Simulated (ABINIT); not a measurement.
# Quasiparticle gap of Li3OBr (Pm-3m) in ABINIT

Wanted: ground state, empty states, screening and self-energy for Li3OBr (Pm-3m).

Method: PBEsol and many-body steps on it, plane waves, in ABINIT 10.8.3.

## Step 1: Starting point

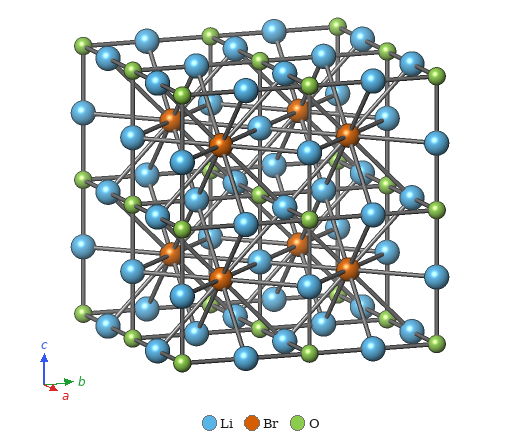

Start, viewed slightly off an axis; lithium blue, bromine orange, oxygen green. 2×2×2 cells are drawn. Some periodic images of atoms are drawn too.

The cell and positions are those that the Materials Project relaxed with its own functionals (PBE, PBE+U or r2SCAN), kept fixed.

## Step 2: Ground state

This step: ABINIT 10.8.3; DFT, PBEsol with spin-orbit coupling, plane waves, norm-conserving pseudopotentials.

The ground-state density comes first.

Contents of run.abi:

```
acell 3*1.0 Angstrom
rprim 
  3.948643000000 0.000000000000 0.000000000000
  0.000000000000 3.948643000000 0.000000000000
  0.000000000000 0.000000000000 3.948643000000
ntypat 3
znucl 3 35 8
natom 5
typat 1 1 1 2 3
xred 
  0.500000000000 0.000000000000 0.000000000000
  0.000000000000 0.000000000000 0.500000000000
  0.000000000000 0.500000000000 0.000000000000
  0.500000000000 0.500000000000 0.500000000000
  0.000000000000 0.000000000000 0.000000000000
pp_dirpath "pseudos"
pseudos "Li.upf, Br.upf, O.upf"
ecut 36
nspinor 2
ngkpt 4 4 4
nshiftk 1
shiftk 0 0 0
kptopt 1
chksymbreak 0
nband 34
occopt 1
tolvrs 1e-10
nstep 60
prtwf 0
optforces 0
optstress 0
indata_prefix "in"
outdata_prefix "out"
tmpdata_prefix "tmp"
```

The run is started by

```sh
> OMP_NUM_THREADS=1 mpirun -n 4 abinit run.abi > log
```

Numbers of over 12 decimals in the logs are rounded to 6 here.

What it wrote:

```text
.Version 10.8.3 of ABINIT. v10.8.2 released Aug 2026.

 Symmetries : space group Pm -3 m (#221); Bravais cP (primitive cubic)
================================================================================
 Values of the parameters that define the memory need of the present run
     intxc =       0    ionmov =       0      iscf =       7    lmnmax =      16
     lnmax =      16     mgfft =      45  mpssoang =       5    mqgrid =    3001
     natom =       5  nloc_mem =       1    nspden =       1   nspinor =       2
    nsppol =       1      nsym =      48    n1xccc =    2501    ntypat =       3
    occopt =       1   xclevel =       2
-    mband =          34        mffmem =           1         mkmem =           3
       mpw =        4337          nfft =       91125          nkpt =          10
================================================================================
  Rough estimation (10% accuracy) of disk space for files :
================================================================================

--------------------------------------------------------------------------------
------------- Echo of variables that govern the present computation ------------
--------------------------------------------------------------------------------
 -outvars: echo values of preprocessed input variables --------
            acell      1.8897261259E+00  1.8897261259E+00  1.8897261259E+00 Bohr

      chksymbreak           0
             ecut      3.60000000E+01 Hartree
-          fftalg         312

              ixc     -116133
              kpt      0.00000000E+00  0.00000000E+00  0.00000000E+00
                       2.50000000E-01  0.00000000E+00  0.00000000E+00
                       5.00000000E-01  0.00000000E+00  0.00000000E+00
                       2.50000000E-01  2.50000000E-01  0.00000000E+00
                       5.00000000E-01  2.50000000E-01  0.00000000E+00
                       5.00000000E-01  5.00000000E-01  0.00000000E+00
                       2.50000000E-01  2.50000000E-01  2.50000000E-01
                       5.00000000E-01  2.50000000E-01  2.50000000E-01
                       5.00000000E-01  5.00000000E-01  2.50000000E-01
                       5.00000000E-01  5.00000000E-01  5.00000000E-01
         kptrlatt        4    0    0      0    4    0      0    0    4
          kptrlen      2.98474154E+01
P           mkmem           3
            natom           5
            nband          34
            ngfft          45      45      45
             nkpt          10
          nspinor           2
            nstep          60
             nsym          48
           ntypat           3
              occ      1.000000  1.000000  1.000000  1.000000  1.000000  1.000000
                       1.000000  1.000000  1.000000  1.000000  1.000000  1.000000
                       1.000000  1.000000  1.000000  1.000000  1.000000  1.000000
                       1.000000  1.000000  1.000000  1.000000  0.000000  0.000000
                       0.000000  0.000000  0.000000  0.000000  0.000000  0.000000
                       0.000000  0.000000  0.000000  0.000000
        optforces           0
        optstress           0
            prtwf           0
            rprim      3.9486430000E+00  0.0000000000E+00  0.0000000000E+00
                       0.0000000000E+00  3.9486430000E+00  0.0000000000E+00
[...]
spgroup         221

           tolvrs      1.00000000E-10

             xred      5.0000000000E-01  0.0000000000E+00  0.0000000000E+00
[...]
znucl        3.00000   35.00000    8.00000

================================================================================

 chkinp: Checking input parameters for consistency.

================================================================================
== DATASET  1 ==================================================================
-   mpi_nproc: 4, omp_nthreads: 1 (-1 if OMP is not activated)

--- !DatasetInfo
iteration_state: {dtset: 1, }
dimensions: {natom: 5, nkpt: 10, mband: 34, nsppol: 1, nspinor: 2, nspden: 1, mpw: 4337, }
cutoff_energies: {ecut:  36.0, pawecutdg:  -1.0, }
electrons: {nelect:   2.20000000E+01, charge:   0.00000000E+00, occopt:   1.00000000E+00, tsmear:   1.00000000E-02, }

 Real(R)+Recip(G) space primitive vectors, cartesian coordinates (Bohr,Bohr^-1):
 R(1)=  7.4618538  0.0000000  0.0000000  G(1)=  0.1340150  0.0000000  0.0000000
 R(2)=  0.0000000  7.4618538  0.0000000  G(2)=  0.0000000  0.1340150  0.0000000
 R(3)=  0.0000000  0.0000000  7.4618538  G(3)=  0.0000000  0.0000000  0.1340150
 Unit cell volume ucvol=  4.1547052E+02 bohr^3
 Angles (23,13,12)=  9.00000000E+01  9.00000000E+01  9.00000000E+01 degrees

 getcut: wavevector=  0.0000  0.0000  0.0000  ngfft=  45  45  45
         ecut(hartree)=     36.000   => boxcut(ratio)=   2.18318

--- Pseudopotential description ------------------------------------------------
- Li Generated using ONCVPSP code by D. R. Hamann
-  3.00000   3.00000  180509                  znucl, zion, pspdat
12 -116133 1 -1 1944                          pspcod,pspxc,lmax,lloc,mmax
     nproj     2     2     0     0
     spin-orbit psp
        nprojso     3     0     0
  pspatm : epsatm=    2.60902526
         --- l  ekb(1:nproj) -->
[...]
spin-orbit 1    0.001427   -0.000365    0.000138
[...]
- 35.00000   7.00000  180509                  znucl, zion, pspdat
12 -116133 2 -1 1110                          pspcod,pspxc,lmax,lloc,mmax
     nproj     2     3     3     0
     spin-orbit psp
        nprojso     4     4     0
  pspatm : epsatm=   10.95331152
         --- l  ekb(1:nproj) -->
[...]
1    5.397627    0.895511    0.010517
             2    2.538838    0.395336    0.000606
  spin-orbit 1    0.408434   -0.256546    0.061347   -0.000368
  spin-orbit 2    0.104500   -0.012246    0.005468   -0.000075
 pspatm: atomic psp has been read  and splines computed

- O Generated using ONCVPSP code by D. R. Hamann
-  8.00000   6.00000  180509                  znucl, zion, pspdat
12 -116133 2 -1 936                           pspcod,pspxc,lmax,lloc,mmax
     nproj     2     2     2     0
     spin-orbit psp
        nprojso     2     2     0
  pspatm : epsatm=    6.23093634
         --- l  ekb(1:nproj) -->
[...]
spin-orbit 1    0.006525    0.002082
  spin-orbit 2   -0.000426    0.000283
 pspatm: atomic psp has been read  and splines computed

   5.50249120E+02                                ecore*ucvol(ha*bohr**3)
--------------------------------------------------------------------------------

_setup2: Arith. and geom. avg. npw (full set) are    4280.891    4280.840

================================================================================

--- !BeginCycle
iteration_state: {dtset: 1, }
solver: {iscf: 7, nstep: 60, nline: 4, wfoptalg: 0, }
tolerances: {tolvrs: 1.00E-10, }

     iter   Etot(hartree)      deltaE(h)  residm     vres2
 ETOT  1  -53.560391887634    -5.356E+01 5.002E-02 2.066E+03
 ETOT  2  -53.335858773197     2.245E-01 2.283E-02 2.255E+03
 ETOT  3  -53.862926638256    -5.271E-01 9.321E-03 2.139E+02
 ETOT  4  -53.899527967151    -3.660E-02 1.360E-03 9.378E-01
 ETOT  5  -53.899524934467     3.033E-06 1.250E-03 8.723E-01
 ETOT  6  -53.899678358547    -1.534E-04 1.025E-03 5.293E-03
 ETOT  7  -53.899679599922    -1.241E-06 2.303E-03 3.884E-04
 ETOT  8  -53.899679626917    -2.700E-08 2.890E-04 3.063E-06
 ETOT  9  -53.899679627583    -6.657E-10 8.700E-04 5.843E-07
 ETOT 10  -53.899679627657    -7.406E-11 3.141E-04 1.685E-09
 ETOT 11  -53.899679627656     8.171E-13 3.745E-04 5.946E-12

 At SCF step   11       vres2   =  5.95E-12 < tolvrs=  1.00E-10 =>converged.

--- !ResultsGS
iteration_state: {dtset: 1, }
comment   : Summary of ground state results
lattice_vectors:
- [  7.4618538,   0.0000000,   0.0000000, ]
- [  0.0000000,   7.4618538,   0.0000000, ]
- [  0.0000000,   0.0000000,   7.4618538, ]
lattice_lengths: [   7.46185,    7.46185,    7.46185, ]
lattice_angles: [ 90.000,  90.000,  90.000, ] # degrees, (23, 13, 12)
lattice_volume:   4.1547052E+02
convergence: {deltae:  8.171E-13, res2:  5.946E-12, residm:  3.745E-04, diffor:  0.000E+00, }
etotal    :  -5.38996796E+01
entropy   :   0.00000000E+00
fermie    :   7.70022346E-02
cartesian_stress_tensor: null
pressure_GPa: null
xred      :
- [  5.0000E-01,   0.0000E+00,   0.0000E+00, Li]
- [  0.0000E+00,   0.0000E+00,   5.0000E-01, Li]
- [  0.0000E+00,   5.0000E-01,   0.0000E+00, Li]
- [  5.0000E-01,   5.0000E-01,   5.0000E-01, Br]
- [  0.0000E+00,   0.0000E+00,   0.0000E+00,  O]
cartesian_forces: null
force_length_stats: {min: null, max: null, mean: null, }

 Integrated electronic density in atomic spheres:
 ------------------------------------------------
 Atom  Sphere_radius  Integrated_density
[...]
================================================================================

 ----iterations are completed or convergence reached----

 Mean square residual over all n,k,spin=   25.548E-07; max=  37.454E-05
 reduced coordinates (array xred) for    5 atoms
       0.500000000000      0.000000000000      0.000000000000
       0.000000000000      0.000000000000      0.500000000000
       0.000000000000      0.500000000000      0.000000000000
       0.500000000000      0.500000000000      0.500000000000
       0.000000000000      0.000000000000      0.000000000000
 rms dE/dt=  0.0000E+00; max dE/dt=  0.0000E+00; dE/dt below (all hartree)
    1       0.000000000000      0.000000000000      0.000000000000
    2       0.000000000000      0.000000000000      0.000000000000
    3       0.000000000000      0.000000000000      0.000000000000
    4       0.000000000000      0.000000000000      0.000000000000
    5       0.000000000000      0.000000000000      0.000000000000

 cartesian coordinates (angstrom) at end:
    1      1.974322     0.000000     0.000000
    2      0.000000     0.000000     1.974322
    3      0.000000     1.974322     0.000000
    4      1.974322     1.974322     1.974322
    5      0.000000     0.000000     0.000000
 length scales=  1.889726125908  1.889726125908  1.889726125908 bohr
              =  1.000000000000  1.000000000000  1.000000000000 angstroms
 prteigrs : about to open file out_EIG
 Fermi (or HOMO) energy (hartree) =   0.07700   Average Vxc (hartree)=  -0.34951
 Eigenvalues (hartree) for nkpt=  10  k points:
 kpt#   1, nband= 34, wtk=  0.01563, kpt=  0.0000  0.0000  0.0000 (reduced coord)
  -1.50716   -1.50716   -1.50487   -1.50487   -1.50487   -1.50487   -0.48215   -0.48215
  -0.44739   -0.44739   -0.04200   -0.04200   -0.03007   -0.03007   -0.03007   -0.03007
   0.05621    0.05621    0.06347    0.06347    0.06347    0.06347    0.24057    0.24057
   0.29985    0.29985    0.29985    0.29985    0.49680    0.50047    0.50367    0.50368
   0.50382    0.50420
 prteigrs : prtvol=0 or 1, do not print more k-points.

--- !EnergyTerms
iteration_state     : {dtset: 1, }
comment             : Components of total free energy in Hartree
kinetic             :  3.11343937417019E+01
hartree             :  1.13938769211515E+01
xc                  : -1.43252684300415E+01
Ewald energy        : -3.35274929389317E+01
psp_core            :  1.32439991135703E+00
local_psp           : -3.60259917551951E+01
non_local_psp       : -1.38735970776980E+01
total_energy        : -5.38996796276559E+01
total_energy_eV     : -1.46668500088278E+03
band_energy         : -1.08361766142630E+01

== END DATASET(S) ==============================================================
================================================================================

 -outvars: echo values of variables after computation  --------
           etotal     -5.3899679628E+01
            nband          34
             nkpt          10
          spgroup         221
 [... the other variables as echoed above ...]

 Calculation completed.
```

It took 38 s on 4 MPI ranks of AMD EPYC 9R14 (Zen 4), shared host; peak memory 0.42 GiB; 2.5 min of CPU time.

This step gave:

```
total energy               : -1466.6850 eV
gap                        : 4.290 eV
k of the valence top       : 0.5, 0.5, 0
k of the conduction bottom : 0.5, 0.5, 0
least direct gap           : 4.290 eV
```

The gap is direct, at (0.500, 0.500, 0.000).

[end of part 1 of 3]

[Paths, hosts, dates, memory and timing lines, banners, echoed tables and standing remarks are left out of the program output.]

[Logs are printed without paths, hosts, clocks, repeated set-up lines and the standing remarks that a program may print on its own settings, such as how far it seeks lower states.]

[Runs of the session that timed out or met a known fault of the program may be left out.]

[Hosts, paths, dates, database ids (printed as entryN), source tags and the programs' standing remarks are cut or masked in the printed files.]

[G0W0 gaps are taken among the corrected bands and points alone; a level outside them can change the order at an edge.]

[Where the unnamed code stands beside ABINIT at settings called matched, ABINIT's density can come from a denser mesh and the files from another edition; pairs whose starting gaps differed by over 0.03 eV were left out, so agreement reads better than it is.]
